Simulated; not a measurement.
**Single-point calculation, with input and output: TaRu**

The run: single-point calculation of TaRu (slab, 8 atoms in the cell). Method and program: DFT LDA, scalar-relativistic, plane waves, PAW, no spin polarisation.

The structure derives from an entry of the Crystallography Open Database. It belongs to a series of runs on one base structure; here: clean surface. Figures and captions count atoms from 1; the log counts them from 0 in places.

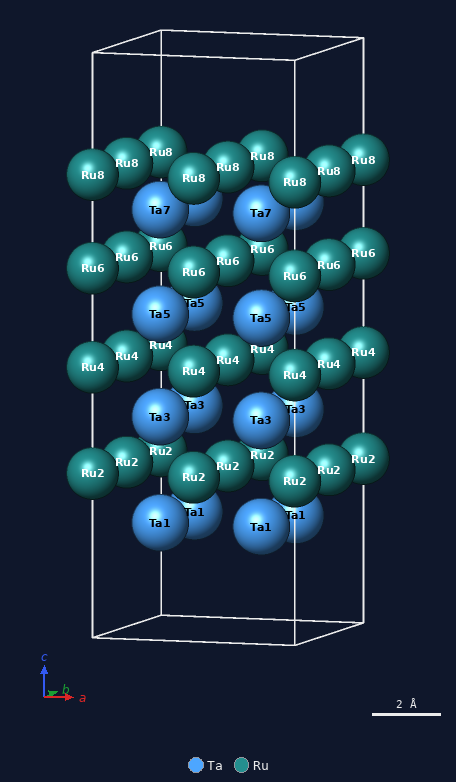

*The input geometry (spheres-only view of the 2 × 2 repeat of the cell, with the vacuum cut short, seen slightly off an axis; atoms are numbered from 1 in the order of the input). An atom can appear more than once, as a periodic image.*

## The input
```yaml
crystal:
  lattice:
    - [3.187, 0.0, 0.0]
    - [0.0, 3.187, 0.0]
    - [0.0, 0.0, 29.1545000382]
  atoms:
    - { symbol: Ta, position: [0.5, 0.5, 0.3087002003] }
    - { symbol: Ru, position: [0.0, 0.0, 0.3633572902] }
    - { symbol: Ta, position: [0.5, 0.5, 0.4180143701] }
    - { symbol: Ru, position: [0.0, 0.0, 0.47267146] }
    - { symbol: Ta, position: [0.5, 0.5, 0.5234983254] }
    - { symbol: Ru, position: [0.0, 0.0, 0.5747168601] }
    - { symbol: Ta, position: [0.5, 0.5, 0.6312565492] }
    - { symbol: Ru, position: [0.0, 0.0, 0.6711886467] }
basis:
  ecutwfc: 420.0
  fft_grid_basis: typed
kpoints:
  mp_grid: { grid: [16, 16, 1] }
hamiltonian:
  xc: lda
  pseudopotentials: { kind: paw }
scf:
  occupations: { method: gaussian, width: 0.1 }
output:
  forces: true
  eigenvalues: true
  band_densities:
    - { e_range: [-2.0, -1.0] }
    - { e_range: [-1.0, -0.5] }
    - { e_range: [-0.5, -0.25] }
    - { e_range: [-0.25, 0.0] }
    - { e_range: [0.0, 0.25] }
    - { e_range: [0.25, 0.5] }
    - { e_range: [0.5, 1.0] }
    - { e_range: [1.0, 1.5] }
  band_residual_tolerance: 1.0e-05
  write_potential: true
  elf: true
  write_density: true
  volumetric_format: npy
efield:
  axis: 3
  dipole_correction: true
  ramp_width: 0.04
checkpoint:
  read: start.run
  write: ck
  compress: false
  write_wavefunctions: false
  write_every: 100000
```

Machine: 1 thread of Arm Neoverse N1, 98 GiB of memory available, shared host.

Launched with:
```bash
dft run input.yaml --threads 1 --pin off --max-ram 2211MiB --backend cpu --events-out ev --progress --plain --runs-dir out
```

## Log
```
Engine: dft, aarch64-unknown-linux-gnu
Pseudopotentials: kind: paw
Pseudopotential: Ta, paw, valence charge 13, recommended cutoff 420 eV (normal), Ta.paw
Pseudopotential: Ru, paw, valence charge 16, recommended cutoff 420 eV (normal), Ru.paw
Functional definition: SPW92
  exchange = slater_x
  correlation = pw_c
Crystal: 8 atoms, lattice volume = 296.121 Å³
Basis set: ecut = 420 eV, 5817 PW (Γ)
Bands: 70, of which v1, the nominal top of the filled ones, is band 58 counted from 1 (57 counted from 0)
Symmetry: 8 space group operations
Space group: P4mm (ITA 99), of the structure as read, at distance tolerance 6.7e-5 Å
k-points: 45 of 256
Non-local potential: Ta, projectors of the file, l = 0: 3, l = 1: 2, l = 2: 2, l = 3: 1
Non-local potential: Ru, projectors of the file, l = 0: 3, l = 1: 2, l = 2: 2, l = 3: 1
PAW form: soft (Blöchl's): semilocal exchange-correlation on the pseudo side does not see the compensation charge
PAW frozen core: Ta, regenerated for the run's functional, and the local potential with it (the file was generated under x = pbe(κ = 0.804, μ = 0.2195149727645171), c = pbe(β = 0.06672455060314922))
PAW frozen core: Ru, regenerated for the run's functional, and the local potential with it (the file was generated under x = pbe(κ = 0.804, μ = 0.2195149727645171), c = pbe(β = 0.06672455060314922))
PAW one-centre angular grid: Ta, 590 points (default); XC on 64 Gauss nodes
PAW one-centre angular grid: Ru, 590 points (default); XC on 64 Gauss nodes
Initial density: read from a saved state, or passed on in memory by an earlier SCF of this step, an earlier step, the calling program or the single point that the run made first
Stability of the state it starts from, as read at its close in the unpolarized treatment: not read negative (Ritz values of 1 − χ₀K, real part plus size of imaginary part, from 1.3 to 2.1, by its mixing steps under the symmetry group of the SCF that read it)
Initial wavefunctions: pseudopotential atomic-orbital guess
Functional: x = slater, c = lda
iter 1 solved again at ethr=7.95e-5 eV; its pass at ethr=3.10e-3 eV (dr2=9.22e-2 eV) is discarded
SCF iter   1: F=—  HF=-61761.498696 eV  |F-HF|=—  |Δ(HF+E_count)|=         —  Δρ=1.27e-3  dr2=9.37e-2  ethr=7.95e-5  p=0.015 e·Å  D=9.29e-3 V/Å  ΔV_dip=-0.27 eV  dr2_dipole=4.11e-2  V_vac-E_F(+/−)=4.47/4.74 eV  ⟨swp⟩=2.4  Hψ=18898  notcnv=0
efield: sawtooth ramp at fractional position 0.9800 (handed on by an earlier solve), width 0.0400; the density the first Hamiltonian is built on has a dipole p = 0.015 e·Å; the dipole correction subtracts the counter field D = 9.29e-3 V/Å, which shifts the + side's vacuum level by -0.27 eV against the − side's; the planar-averaged density in the ramp window peaks in size at 1.4e-6 e/Å³
preconditioner: auto → LDOS  [metal: Δε(μ)=0.017 eV  Ē_g=4.352 eV  σ=0.100 eV  W_gap=0.10  n_scr=64 (ndim 8)  ℏωp=15.6 eV  f_vac=0.515  D(μ)=9.39/eV (n_scr^D=74)  β→1.0]
SCF iter   2: F=—  HF=-61761.497689 eV  |F-HF|=—  |Δ(HF+E_count)|=   1.01e-3  Δρ=6.76e-4  dr2=4.16e-3  ethr=7.95e-5  p=0.018 e·Å  D=1.10e-2 V/Å  ΔV_dip=-0.32 eV  dr2_dipole=6.49e-4  V_vac-E_F(+/−)=4.45/4.77 eV  ⟨swp⟩=1.0  Hψ=3154  notcnv=0
SCF iter   3: F=—  HF=-61761.497575 eV  |F-HF|=—  |Δ(HF+E_count)|=   1.14e-4  Δρ=3.67e-4  dr2=8.03e-4  ethr=3.58e-6  p=0.017 e·Å  D=1.06e-2 V/Å  ΔV_dip=-0.31 eV  dr2_dipole=2.44e-5  V_vac-E_F(+/−)=4.46/4.77 eV  ⟨swp⟩=2.1  Hψ=4251  notcnv=0
SCF iter   4: F=—  HF=-61761.497521 eV  |F-HF|=—  |Δ(HF+E_count)|=   5.39e-5  Δρ=7.06e-5  dr2=3.13e-5  ethr=6.92e-7  p=0.017 e·Å  D=1.07e-2 V/Å  ΔV_dip=-0.31 eV  dr2_dipole=2.43e-6  V_vac-E_F(+/−)=4.46/4.77 eV  ⟨swp⟩=2.5  Hψ=4121  notcnv=0
SCF iter   5: F=—  HF=-61761.497384 eV  |F-HF|=—  |Δ(HF+E_count)|=   1.36e-4  Δρ=2.67e-5  dr2=3.97e-6  ethr=2.70e-8  p=0.018 e·Å  D=1.07e-2 V/Å  ΔV_dip=-0.31 eV  dr2_dipole=1.08e-7  V_vac-E_F(+/−)=4.46/4.77 eV  ⟨swp⟩=2.9  Hψ=5092  notcnv=0
SCF iter   6: F=—  HF=-61761.497387 eV  |F-HF|=—  |Δ(HF+E_count)|=   2.13e-6  Δρ=9.37e-6  dr2=3.72e-7  ethr=3.42e-9  p=0.018 e·Å  D=1.07e-2 V/Å  ΔV_dip=-0.31 eV  dr2_dipole=8.00e-10  V_vac-E_F(+/−)=4.46/4.77 eV  ⟨swp⟩=2.1  Hψ=4150  notcnv=0
SCF iter   7: F=-61761.497387 eV  HF=-61761.497387 eV  |F-HF|=1.32e-7  |Δ(HF+E_count)|=   5.88e-7  Δρ=2.44e-6  dr2=1.53e-8  ethr=8.62e-11  p=0.018 e·Å  D=1.07e-2 V/Å  ΔV_dip=-0.31 eV  dr2_dipole=1.06e-9  V_vac-E_F(+/−)=4.46/4.77 eV  ⟨swp⟩=21.9  Hψ=30307  notcnv=0
SCF 1 converged in 7 iterations: F = -61761.497387 eV  dr2 = 1.53e-8
  greatest PAW one-centre occupation: 1.000 electrons in one spin orbital (limit 2), on the Ru atom at site 7 (counted from 0), in its partial waves of l = 0
```

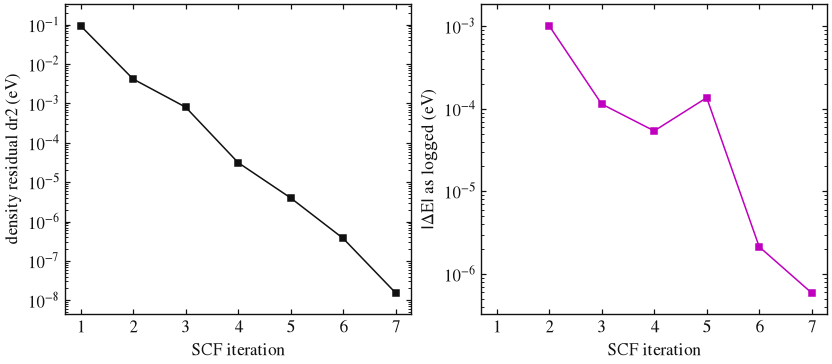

*Convergence of the self-consistent field: density residual dr2 and size of the energy change against the SCF iteration.*

The residual falls at every step.

```
NSCF: frozen V_eff on 45 k-points
efield: sawtooth ramp at fractional position 0.9800 (kept from the solve that this one continues, or follows in the run), width 0.0400; the density the first Hamiltonian is built on has a dipole p = 0.018 e·Å; the dipole correction subtracts the counter field D = 1.07e-2 V/Å, which shifts the + side's vacuum level by -0.31 eV against the − side's; the planar-averaged density in the ramp window peaks in size at 1.3e-6 e/Å³
WARN: The output density's exchange-correlation potential varies sharply where the density is thin. Do not read a vacuum level from v_tot or v_xc, or from such a field of the output density. On a cell that repeats whose density bears no net charge and no dipole along the vacuum's axis use v_es (v_loc + v_h of the components); under efield.dipole_correction with no amplitude use v_es + v_field, which holds any external_charges[].barrier, or the levels of the report's work_function block, which leave it out; under a non-zero efield.amplitude the vacuum is tilted and has no level; on a cell that repeats and bears such a dipole with no correction it is tilted too, and efield.dipole_correction with no amplitude gives each side of its ramp a level where efield: is served; in a cell that repeats whose density bears a net charge (total_charge, or a fill off its count) it is curved and has none; of a slab under crystal.periodic whose density bears no net charge use v_es, which has a level on each side, short of where the two are joined; of another it falls or rises all the way out and has none; of a slab beside external_charges read slab_vacuum_level instead, which it has where they leave it neutral. The grid or the basis barely resolves most such structure, and the values can differ between equally converged runs; as a rule a tighter scf.convergence.dr2_threshold does not remove it. Where the density itself ripples (under the LDA too) a higher basis.ecutwfc lessens it. The files hold the spikes' plane waves up to the density's cutoff. Files: v_tot_of_output_density and the like, and their columns of v_z.tsv (output.write_potential); v_xc_of_output_density and the like, and their columns of v_comp_z.tsv (output.write_potential_components). Measured: with its Gaussian average of σ = 0.25 Å subtracted twice, the exchange-correlation potential is over 0.1 eV at 128 of the grid points where the equally averaged density (valence and model cores) is under 1e-3 e/Å³, and 0.415 eV at the most among them, at an averaged density of 4.2e-5 e/Å³. The input density's (outcome.potential() and, of a run that writes arrays, v_tot and v_xc) is over 0.1 eV, so measured, at 335 points of its own thin density, 0.412 eV at the most. See output.write_potential in the manual, Limitations
SCF converged after 7 iterations
Free energy (F): -61761.497387 eV
Harris-Foulkes:  -61761.497387 eV  (|F-HF|=1.32e-7)
Internal energy: -61761.449661 eV  (E = F + TS)
E sigma→0 (E₀):  -61761.473524 eV
Entropy (-TS):   -0.047726 eV (-5.966 meV/atom)
Fermi energy:    6.498553 eV
Dipole field:    D = 0.010675 V/Å  (p = 0.017469 e·Å, saw-weighted, corrected)
Work function:   Φ+ = 4.4577 eV   Φ− = 4.7689 eV
Levels:          The Fermi level and band energies are counted from a zero that moves with the ramp; work functions are not
--- Per-component energies (eV) ---
  E_band       = -2418.699504
  E_kinetic    = 3519.590885
  E_local      = -205695.963271  (includes V_loc(G=0)·N_el)
  E_nonlocal   = 1478.033551
  E_hartree    = 100709.181338
  E_xc         = -1620.725638
  E_vxc        = -1765.757690  (∫ρ·V_xc dr)
  E_paw        = -45961.920553  (= ΣΔE_a)
  E_vpaw       = -1373.049224  (= ΣTr[D̂ρ^β])
  E_aug_tail   = -0.000376  (compensation charges beyond the density's cutoff)
  E_efield     = 0.000093  (sawtooth field / dipole correction)
  E_vefield    = 0.071750  (∫n·V_field dr)
  E_ewald      = 85807.031958
  E_core_change = 3.322351  (= ΣΔE_core)
  E_smearing   = -0.047726  (= −TS)
  E_closure    = -0.000000  (closes the sum)
  Σ components = -61761.497387   (vs F -61761.497387, Δ=0.00e0)
--- Forces (eV/Å), atoms counted from 1 ---
  atom   1  Ta     0.00000000     0.00000000     1.64305552
  atom   2  Ru     0.00000000     0.00000000    -0.27206149
  atom   3  Ta     0.00000000     0.00000000    -0.65915522
  atom   4  Ru    -0.00000000     0.00000000    -0.69680207
  atom   5  Ta    -0.00000000     0.00000000    -0.03847678
  atom   6  Ru     0.00000000     0.00000000     0.00035317
  atom   7  Ta    -0.00000000     0.00000000     0.04464164
  atom   8  Ru    -0.00000000     0.00000000    -0.02178022
  max |Σ_I F_I| component: 2.25e-4 eV/Å
--- Band table (eV; the first three rows and the last of 45) ---
  k-point 0: bands = ["-66.5495", "-66.4909", "-66.4312", "-65.8502", "-62.0970", "-62.0613", "-62.0344", "-61.8188", "-36.6812", "-36.5953", "-36.5953", "-36.5850", "-36.5489", "-36.5241", "-36.5241", "-36.4208", "-36.4208", "-35.9662", "-35.9251", "-35.9251", "-28.7564", "-28.5987", "-28.4803", "-28.4479", "-28.4479", "-28.4356", "-28.4356", "-28.3639", "-28.2952", "-28.2952", "-28.2051", "-28.2051", "-2.0893", "-1.1130", "0.0490", "0.4765", "0.7353", "1.0279", "1.2096", "1.5193", "1.7089", "2.1370", "2.5830", "2.7209", "3.8706", "3.9198", "3.9198", "4.1291", "4.1291", "4.2509", "4.2670", "4.2670", "4.6728", "4.7673", "5.1044", "5.2213", "5.2213", "5.9314", "5.9696", "6.3812", "6.5986", "6.5986", "7.0022", "7.3510", "7.5563", "7.5563", "7.8113", "7.8765", "7.9308", "8.7072"]
  k-point 1: bands = ["-66.5491", "-66.4906", "-66.4309", "-65.8498", "-62.0967", "-62.0610", "-62.0340", "-61.8186", "-36.6817", "-36.5995", "-36.5947", "-36.5847", "-36.5485", "-36.5283", "-36.5236", "-36.4248", "-36.4203", "-35.9666", "-35.9288", "-35.9241", "-28.7535", "-28.5971", "-28.4802", "-28.4588", "-28.4474", "-28.4459", "-28.4352", "-28.3624", "-28.3058", "-28.2945", "-28.2163", "-28.2059", "-2.0051", "-1.0408", "0.0990", "0.5380", "0.7824", "1.0797", "1.2257", "1.5618", "1.7458", "2.1632", "2.5688", "2.7361", "3.7293", "3.8012", "3.8713", "4.0025", "4.0750", "4.1868", "4.2639", "4.4632", "4.7501", "4.8536", "4.9258", "5.1345", "5.2283", "6.0338", "6.0742", "6.2854", "6.6819", "6.8919", "7.0380", "7.2903", "7.5033", "7.5635", "7.8507", "7.8795", "7.9653", "8.5520"]
  k-point 2: bands = ["-66.5482", "-66.4898", "-66.4301", "-65.8486", "-62.0956", "-62.0599", "-62.0328", "-61.8180", "-36.6830", "-36.6111", "-36.5928", "-36.5842", "-36.5477", "-36.5399", "-36.5219", "-36.4363", "-36.4187", "-35.9678", "-35.9390", "-35.9211", "-28.7452", "-28.5927", "-28.4931", "-28.4820", "-28.4694", "-28.4462", "-28.4340", "-28.3584", "-28.3357", "-28.2925", "-28.2478", "-28.2079", "-1.7585", "-0.8331", "0.2294", "0.7072", "0.9280", "1.1963", "1.2546", "1.6871", "1.8359", "2.1715", "2.5448", "2.9140", "3.4012", "3.6346", "3.8097", "3.8363", "3.9871", "4.1292", "4.2529", "4.4103", "4.6412", "4.6947", "4.9538", "5.2153", "5.3708", "6.0234", "6.3272", "6.4162", "6.7725", "7.0558", "7.1723", "7.4333", "7.4386", "7.6901", "7.8125", "7.9032", "8.0536", "8.3151"]
  k-point 44: bands = ["-66.5343", "-66.4763", "-66.4171", "-65.8315", "-62.0744", "-62.0385", "-62.0115", "-61.8001", "-36.6982", "-36.6982", "-36.6639", "-36.6232", "-36.6232", "-36.5624", "-36.5241", "-36.5176", "-36.5176", "-36.0387", "-36.0387", "-35.9490", "-28.7021", "-28.7007", "-28.7007", "-28.6854", "-28.6854", "-28.5511", "-28.5384", "-28.5384", "-28.4431", "-28.4431", "-28.4423", "-28.3299", "0.4865", "0.7301", "1.4180", "1.7010", "2.3016", "2.4314", "2.4314", "2.5629", "2.5629", "2.7361", "2.7361", "2.8137", "3.2765", "3.7681", "3.7681", "3.8056", "4.0639", "4.0639", "4.7760", "4.7760", "5.9359", "5.9359", "5.9902", "6.0464", "6.1404", "6.3086", "6.3403", "6.5820", "6.6669", "6.6756", "7.9072", "7.9072", "7.9464", "8.3125", "8.5307", "8.5307", "8.9601", "10.1560"]
--- Band densities, each state counted as filled ---
  window                                       electrons  max residual (eV)  cut levels
  e_range: [-2, -1]                             7.101562             3.2e-9           0
  e_range: [-1, -0.5]                           1.539062             2.9e-9           0
  e_range: [-0.5, -0.25]                        1.250000             3.0e-9           0
  e_range: [-0.25, 0]                           2.179688             6.0e-9           0
  e_range: [0, 0.25]                            2.898438             4.8e-6           0
  e_range: [0.25, 0.5]                          3.265625             3.5e-6           0
  e_range: [0.5, 1]                             6.046875             2.8e-6           0
  e_range: [1, 1.5]                             5.609375             3.9e-6           0
```

## File band_densities.tsv
```
# window	n_electrons	max_residual_ev	n_cut_levels
# fermi_ev = 6.498553
# range_zeros_ev = 6.498553
# range_zeros_ev: from where a range's energies are measured, in spin up and in spin down where the run solves two channels
e_range_-2_-1	7.101562	3.223e-9	0
e_range_-1_-0.5	1.539062	2.893e-9	0
e_range_-0.5_-0.25	1.250000	3.046e-9	0
e_range_-0.25_0	2.179688	6.029e-9	0
e_range_0_0.25	2.898438	4.784e-6	0
e_range_0.25_0.5	3.265625	3.496e-6	0
e_range_0.5_1	6.046875	2.821e-6	0
e_range_1_1.5	5.609375	3.938e-6	0
```

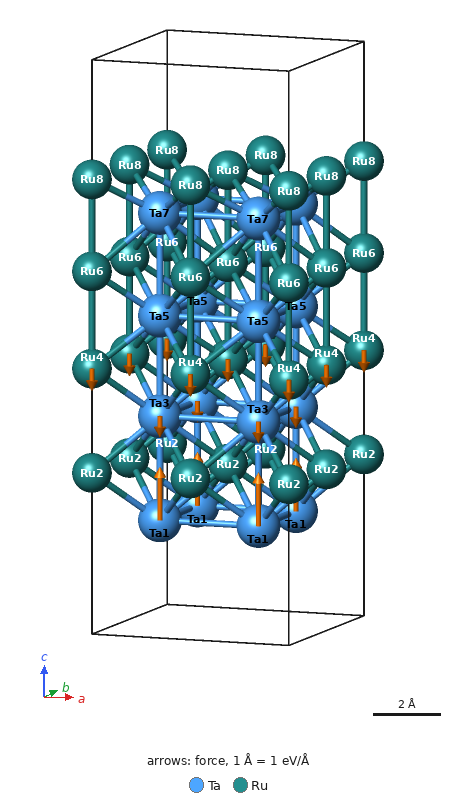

*Forces on the atoms as orange arrows (ball-and-stick view of the 2 × 2 repeat of the cell, with the vacuum cut short, seen slightly off an axis; atoms are numbered from 1 in the order of the input); the smallest are left out.*

The largest act on Ta1 (1.64 eV/Å); Ru4 (0.70 eV/Å); Ta3 (0.66 eV/Å). The geometry is not a stationary point of this energy.

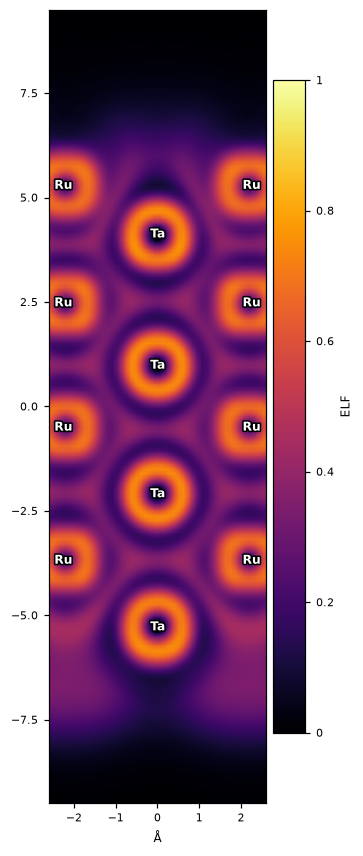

*Electron localisation function on the (110) plane of the calculation cell, a cut from vacuum to vacuum.*

Ta–Ru (2.54 Å): the ELF is about 0.35 at the midpoint (no shared electron pair). Ru–Ru (2.81 Å): the ELF is about 0.35 at the midpoint; no localised pair between them. Ta–Ta (3.08 Å): the ELF is about 0.35 at the midpoint (no localised pair between them). Ta–Ru (2.70 Å): the ELF is about 0.30 at the midpoint (no localised pair between them). Ta–Ru (2.76 Å): the ELF is about 0.30 at the midpoint (no localised pair between them). The strong features right at Ta and Ru lie inside the PAW spheres (semicore, d or f shells) and say nothing about bonding. The fields are those of the smooth PAW valence density.

## Key numbers

```json
{"quantity": "outcome", "value": "converged"}
{"quantity": "electrons treated", "value": "116"}
{"quantity": "free energy", "value": "−61761.4974 eV"}
{"quantity": "work function, top face", "value": "4.46 eV"}
{"quantity": "work function, bottom face", "value": "4.77 eV"}
{"quantity": "Fermi energy", "value": "6.499 eV"}
{"quantity": "gap on the k-point mesh", "value": "none (metallic)"}
{"quantity": "work function (upper face)", "value": "4.46 eV"}
{"quantity": "largest force (length of the vector)", "value": "1.643 eV/Å"}
{"quantity": "wall time", "value": "7.8 min"}
{"quantity": "peak memory", "value": "1 GiB"}
```

## Notes

Warnings of the run: the exchange-correlation potential is rough where the density is thin. Spin–orbit coupling is left out, which matters for Ta.
